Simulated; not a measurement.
## Single-point calculation of GeNaBH$_{4}$

GeNaBH$_{4}$, computed with RKS PBE0-D4/def2-TZVPP.

The geometry comes from this level: PBE0-D4/def2-TZVP.

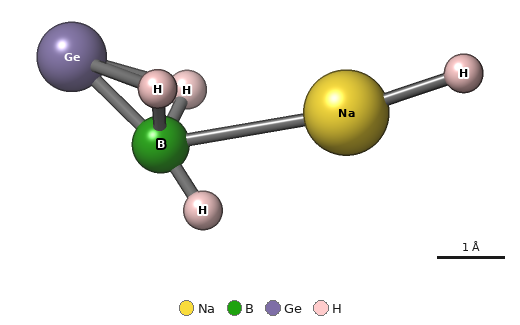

Fig. 1: The structure (ball-and-stick view, seen at a tilt). Sticks mark near contacts.

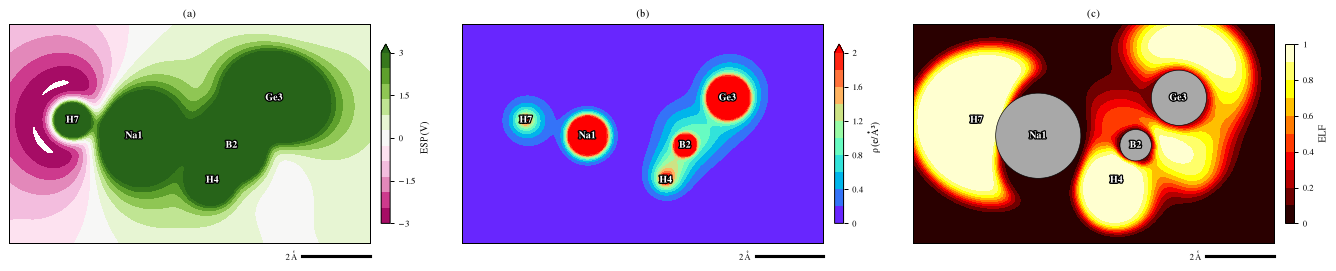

Fig. 2: (a) electrostatic potential; (b) total electron density; (c) electron localisation function on the plane of atoms Na1, B2 and H4. Grey discs, where drawn, cover atomic cores. Atoms in the plane: Na, B, Ge and H. Ge–B (1.91 Å): ρ at the midpoint is about 0.79 e/Å³; the ELF peaks at about 0.70 in the valence shell of B, 0.8 Å from its nucleus, and is about 0.45 at the midpoint. Na–H (1.91 Å): ρ is about 0.23 e/Å³ halfway; the ELF climbs to about 1 towards the hydrogen.

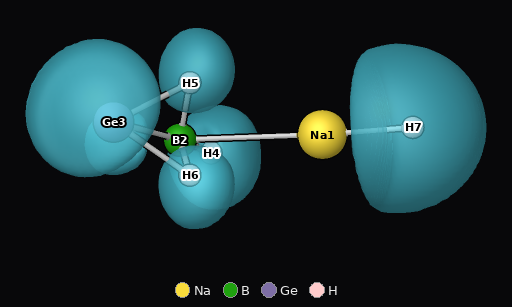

Fig. 3: Isosurface of the electron localisation function at 0.85 (cyan), seen from the side. Core shells and regions of very low density are left out. Profiles from the grid: Ge–B (1.91 Å): the ELF peaks at about 0.70 in the valence shell of B, 0.8 Å from its nucleus, and is about 0.45 at the midpoint. Na–B (2.91 Å): the ELF is about 0.15 at the midpoint, which marks two separate closed shells.

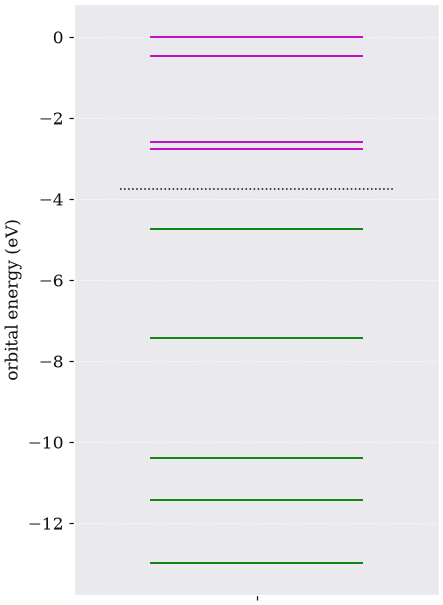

Fig. 4: Orbital energies near the frontier; the dotted line parts filled from empty levels, and levels within 0.02 eV of each other stand side by side. Highest filled −4.75 eV, lowest empty −2.76 eV, 1.99 eV apart.

The input and output of the run follow.

### Input file
```yaml
crystal:
  periodic: [false, false, false]
  atoms:
    - {symbol: Na, position_ang: [1.699296, 0.812209, 0.051676]}
    - {symbol: B, position_ang: [-0.714170, -0.809182, 0.053586]}
    - {symbol: Ge, position_ang: [-2.498677, -0.202982, -0.232687]}
    - {symbol: H, position_ang: [0.281990, -1.427471, 0.257673]}
    - {symbol: H, position_ang: [-0.785633, -0.141078, -1.046133]}
    - {symbol: H, position_ang: [-0.988883, 0.159806, 0.857608]}
    - {symbol: H, position_ang: [3.108070, 2.095335, -0.005525]}
basis:
  gaussian: {orbitals: def2-TZVPP}
hamiltonian: {xc: pbe0, dispersion: d4}
output: {orbitals: {seedname: orbitals}}
```

Launch command:
```bash
dft run in.yaml --threads 2 --pin off --events-out ev --progress --plain --max-ram 4352MiB
```

### Output
```
Functional definition: PBE0
  name "PBE0"
  cite "Adamo & Barone, J. Chem. Phys. 110, 6158 (1999) doi:10.1063/1.478522"
  cite "Perdew, Burke & Ernzerhof, Phys. Rev. Lett. 77, 3865 (1996) doi:10.1103/PhysRevLett.77.3865"
  parent pbe
  parameter a = 0.25
  parameter kappa = 0.804
  parameter beta = 0.06672455060314922
  exchange = (1 - a)*pbe_x(kappa = kappa, mu = beta*pi^2/3) + a*exact_x
  correlation = pbe_c(beta = beta)
1092 factors; their error is unknown
mean field evaluation 1: about -61655.7951 eV, gradient 4.4e1 eV
mean field evaluation 2: about -61619.3823 eV, gradient 7.7e1 eV
mean field evaluation 4: about -61661.8731 eV, gradient 6.2e0 eV
mean field evaluation 8: about -61662.0508 eV, gradient 1.9e-1 eV
mean field evaluation 16: about -61662.3504 eV, gradient 5.4e-5 eV
mean field -61662.35035799 eV, -2266.0495794138 hartree, gradient 5.4e-5 eV, S^2 0.000000; 0 other end points of the search recorded, 0 dependent functions left out
reference -61662.35039706 eV, -2266.0495808498 hartree; 26, 26 occupied and 141, 141 virtual orbitals, 1092 factors
Total energy: -61662.45390304 eV, -2266.0533846242 hartree
```

### Results in brief

- outcome: converged
- total energy: −61662.4539 eV
- mean-field energy: −61662.3504 eV
- dispersion energy: −0.1035 eV
- SCF solution under orbital rotations: stable
- HOMO: −4.75 eV
- LUMO: −2.76 eV
- hardware: 2 threads of Arm Neoverse V2, 23 GiB of memory available, shared host
- wall time: 2.4 s (CPU time 4.5 s)
- peak memory: 0.35 GiB
